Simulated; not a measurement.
**RuCl2 (singlet): inputs that go wrong at a displaced geometry (v1)**

3 inputs are run for RuCl2 (singlet) as typed; the log has to tell whether the result can be used and what must change.

Computed with an electronic-structure code, Gaussian basis. Level: the settings change from run to run.

13 further runs of the same task are left out: 2 for a known fault of the program, 3 that didn't finish, 8 set aside as unsound or not needed. Runs told in other sessions of the task aren't counted.

**1. What is computed**

The geometry is a PBE0/def2-TZVP stationary point (not a proven minimum) with its atoms shifted at random (size 0.040 Å). No spin-orbit coupling is included. Elements past krypton take def2 core potentials.

3 atoms, charge 0, spin multiplicity 1.

Atoms are counted from 1 here; the program's logs count them from 0.

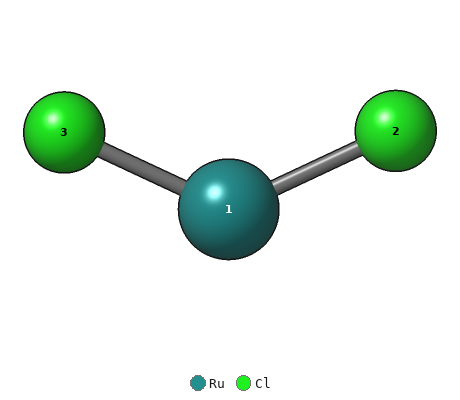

The geometry (ruthenium teal, chlorine green); atoms are numbered from 1 in the order of the file.

Geometry (Å):

```
Ru   -0.0095   -0.3763    0.0134
Cl   -0.0104    0.5067   -1.9690
Cl    0.0376    0.5660    1.9308
```

**2. Attempt 1**

in.yaml reads:

```yaml
crystal:
  periodic: [false, false, false]
  atoms:
    - {symbol: Ru, position_ang: [-0.009544, -0.376269, 0.013383]}
    - {symbol: Cl, position_ang: [-0.010377, 0.506682, -1.968954]}
    - {symbol: Cl, position_ang: [0.037587, 0.565992, 1.930801]}
basis:
  gaussian: {orbitals: def2-SVP}
magnetization: {spin_polarized: false}
correlation: {method: mp2, frozen_orbitals: {Ru: 9}}
accuracy: high
output: {forces: true}
```

The run is started by

```sh
> dft run in.yaml --threads 1 --pin off --events-out ev --progress --plain --max-ram 2393MiB
```

The program printed:

```text
Functional definition: HF
  name "HF"
  cite "Fock, Z. Phys. 61, 126 (1930) doi:10.1007/BF01340294"
  parent pbe
  exchange = exact_x
  correlation = 0
Error: "frozen_orbitals" has no count for Cl
```

Wall time 0.06 s (1 thread of Arm Neoverse V1, shared host).

What is wrong: The run was refused. The frozen-orbital counts are incomplete or too large. Cure: leave frozen_orbitals out, or give each element a count that its core has.

**3. Attempt 2**

in.yaml reads:

```yaml
crystal:
  periodic: [false, false, false]
  atoms:
    - {symbol: Ru, position_ang: [-0.009544, -0.376269, 0.013383]}
    - {symbol: Cl, position_ang: [-0.010377, 0.506682, -1.968954]}
    - {symbol: Cl, position_ang: [0.037587, 0.565992, 1.930801]}
basis:
  gaussian: {orbitals: def2-SVP}
correlation: {method: sc_nevpt2, electrons: outside_noble_gas, active_space: {window: {electrons: 2, orbitals: 2}, states: [{multiplicity: 1, irrep: 12, weights: [1]}]}}
accuracy: high
```

The command is unchanged.

The program printed:

```text
Functional definition: HF
  name "HF"
  cite "Fock, Z. Phys. 61, 126 (1930) doi:10.1007/BF01340294"
  parent pbe
  exchange = exact_x
  correlation = 0
the irreps are read with x along [0.012, -0.000, 1.000], y along [-0.026, -1.000, 0.000] and z along [1.000, -0.026, -0.012] of the geometry given
1288 factors; integrals over basis functions are off by at most 3.4e-9 eV
mean field evaluation 1: about -27556.3196 eV, gradient 2.1e1 eV
mean field evaluation 2: about -27556.7444 eV, gradient 2.2e1 eV
mean field evaluation 4: about -27559.0112 eV, gradient 4.8e0 eV
mean field evaluation 8: about -27559.2204 eV, gradient 5.0e-1 eV
mean field evaluation 16: about -27559.2229 eV, gradient 6.5e-2 eV
mean field evaluation 32: about -27559.5463 eV, gradient 2.3e-1 eV
mean field evaluation 64: about -27539.3640 eV, gradient 4.9e1 eV
mean field evaluation 96: about -27559.3954 eV, gradient 1.3e-6 eV
mean field evaluation 128: about -27559.3954 eV, gradient 4.1e-6 eV
mean field evaluation 160: about -27559.5377 eV, gradient 2.5e-1 eV
mean field evaluation 192: about -27559.5588 eV, gradient 1.5e-1 eV
mean field evaluation 224: about -27559.2230 eV, gradient 2.6e-1 eV
mean field evaluation 256: about -27559.5569 eV, gradient 1.1e0 eV
mean field evaluation 288: about -27559.3846 eV, gradient 6.4e-1 eV
mean field -27559.56301466 eV, -1012.7952602459 hartree, gradient 6.0e-9 eV, S^2 0.000000; 15 other end points of the search recorded, 0 dependent functions left out; unrestricted orbitals would lower it
reference -27559.56301466 eV, -1012.7952602459 hartree; 25, 25 occupied and 42, 42 virtual orbitals, 1288 factors
Error: the irrep 12 is not accepted for these orbitals, which take A', A'', or 1 to 2
```

Wall time 11 s (1 thread of Arm Neoverse V1, shared host).

What is wrong: The run stopped with an error. The symmetry label isn't among those of the (sub)group in which the program labels its orbitals. To mend it, name an irrep that the log lists.

**4. Attempt 3**

in.yaml reads:

```yaml
crystal:
  periodic: [false, false, false]
  atoms:
    - {symbol: Ru, position_ang: [-0.018035, -0.711036, 0.025290]}
    - {symbol: Cl, position_ang: [-0.019609, 0.957477, -3.720732]}
    - {symbol: Cl, position_ang: [0.071028, 1.069555, 3.648635]}
basis:
  gaussian: {orbitals: def2-SVP, point_charges: [{charge: -1.00, position_ang: [3.350, 0.165, -0.190]}]}
magnetization: {spin_polarized: false}
correlation: {method: ccsd_t, electrons: valence, diis_vectors: 2}
```

Launched as before.

The program printed:

```text
Functional definition: HF
  name "HF"
  cite "Fock, Z. Phys. 61, 126 (1930) doi:10.1007/BF01340294"
  parent pbe
  exchange = exact_x
  correlation = 0
648 factors; integrals over basis functions are off by at most 3.0e-4 eV
mean field evaluation 1: about -27545.2907 eV, gradient 3.5e1 eV
mean field evaluation 2: about -27545.2984 eV, gradient 3.5e1 eV
mean field evaluation 4: about -27549.3225 eV, gradient 1.5e1 eV
mean field evaluation 8: about -27552.0533 eV, gradient 3.6e0 eV
mean field evaluation 16: about -27552.7731 eV, gradient 3.4e-1 eV
mean field evaluation 32: about -27552.7748 eV, gradient 8.1e-3 eV
mean field evaluation 64: about -27549.7516 eV, gradient 5.1e0 eV
mean field evaluation 96: about -27552.8199 eV, gradient 1.4e-1 eV
mean field evaluation 128: about -27552.8225 eV, gradient 1.3e0 eV
mean field evaluation 160: about -27552.7747 eV, gradient 1.0e0 eV
mean field evaluation 192: about -27547.2778 eV, gradient 3.5e1 eV
mean field evaluation 224: about -27548.2004 eV, gradient 1.0e1 eV
mean field evaluation 256: about -27552.8195 eV, gradient 5.9e-2 eV
mean field evaluation 288: about -27546.4444 eV, gradient 4.1e1 eV
mean field evaluation 320: about -27546.8580 eV, gradient 2.1e0 eV
mean field evaluation 352: about -27544.2635 eV, gradient 1.8e1 eV
mean field evaluation 384: about -27552.8407 eV, gradient 3.4e-4 eV
mean field evaluation 416: about -27552.6057 eV, gradient 3.2e-4 eV
mean field evaluation 448: about -27549.2563 eV, gradient 2.9e1 eV
mean field evaluation 480: about -27552.8018 eV, gradient 3.4e-3 eV
mean field evaluation 512: about -27551.5576 eV, gradient 9.3e-2 eV
mean field evaluation 544: about -27552.4031 eV, gradient 2.6e0 eV
mean field evaluation 576: about -27552.7813 eV, gradient 5.8e-1 eV
mean field evaluation 608: about -27547.4621 eV, gradient 6.3e-1 eV
mean field evaluation 640: about -27546.4762 eV, gradient 2.3e-1 eV
mean field evaluation 672: about -27548.3196 eV, gradient 1.2e1 eV
mean field evaluation 704: about -27545.2531 eV, gradient 2.8e1 eV
mean field evaluation 736: about -27546.7042 eV, gradient 2.9e1 eV
mean field evaluation 768: about -27546.9938 eV, gradient 3.5e0 eV
mean field -27552.84073729 eV, -1012.5482211092 hartree, gradient 1.2e-6 eV, S^2 0.000000; 16 other end points of the search recorded, 0 dependent functions left out; unrestricted orbitals would lower it
mean field evaluation 800: about -27557.4575 eV, gradient 7.9e-2 eV
mean field evaluation 832: about -27557.4754 eV, gradient 1.7e-1 eV
mean field evaluation 864: about -27552.7708 eV, gradient 5.1e-1 eV
mean field evaluation 896: about -27552.8015 eV, gradient 8.4e-3 eV
mean field evaluation 928: about -27557.1530 eV, gradient 4.1e0 eV
mean field evaluation 960: about -27557.3708 eV, gradient 3.1e-1 eV
mean field evaluation 992: about -27557.4675 eV, gradient 5.1e-2 eV
mean field evaluation 1024: about -27557.4377 eV, gradient 1.6e-1 eV
mean field evaluation 1056: about -27550.5037 eV, gradient 2.0e1 eV
mean field evaluation 1088: about -27557.8798 eV, gradient 4.6e-1 eV
mean field evaluation 1120: about -27557.8644 eV, gradient 3.3e-1 eV
mean field evaluation 1152: about -27556.9466 eV, gradient 5.2e-1 eV
mean field evaluation 1184: about -27557.2962 eV, gradient 1.1e-1 eV
mean field evaluation 1216: about -27557.4607 eV, gradient 1.1e-1 eV
mean field evaluation 1248: about -27557.8830 eV, gradient 1.1e-1 eV
mean field evaluation 1280: about -27557.2338 eV, gradient 7.5e-2 eV
mean field evaluation 1312: about -27557.2937 eV, gradient 5.5e-2 eV
mean field evaluation 1344: about -27557.4621 eV, gradient 5.0e-2 eV
mean field evaluation 1376: about -27545.2840 eV, gradient 2.5e1 eV
mean field evaluation 1408: about -27552.8407 eV, gradient 6.3e-4 eV
mean field evaluation 1440: about -27554.4408 eV, gradient 1.5e1 eV
mean field evaluation 1472: about -27557.8771 eV, gradient 1.4e-1 eV
mean field evaluation 1504: about -27557.8830 eV, gradient 2.7e-2 eV
mean field evaluation 1536: about -27557.5105 eV, gradient 2.1e0 eV
mean field evaluation 1568: about -27557.8053 eV, gradient 2.0e0 eV
mean field evaluation 1600: about -27557.8823 eV, gradient 2.7e-2 eV
mean field evaluation 1632: about -27557.8862 eV, gradient 3.2e-3 eV
Error: SIGTERM received: run cancelled behind 1634 evaluations of the mean field
```

Run time: 79 s. Hardware: 1 thread of Arm Neoverse V1, shared host.

Diagnosis: The run was cut at its time limit. The coordinates are scaled by the bohr-ångström factor. The shortest distance is 4.04 Å, against 2.14 Å in the geometry of step 1. Fix: restore the coordinates in ångström.

**5. Summary**

```tsv
attempt	level	ended	cause	time
1	MP2 on RHF/def2-SVP	refused	the frozen-orbital counts are incomplete or too large	0.06 s
2	NEVPT2(2,2)/def2-SVP	stopped by an error	the symmetry label isn't among those of the (sub)group in which the program labels its orbitals	11 s
3	CCSD(T) on RHF/def2-SVP	cut at its time limit	the coordinates are scaled by the bohr-ångström factor	79 s
```

1 refused, 1 stopped by an error, 1 cut at its time limit.
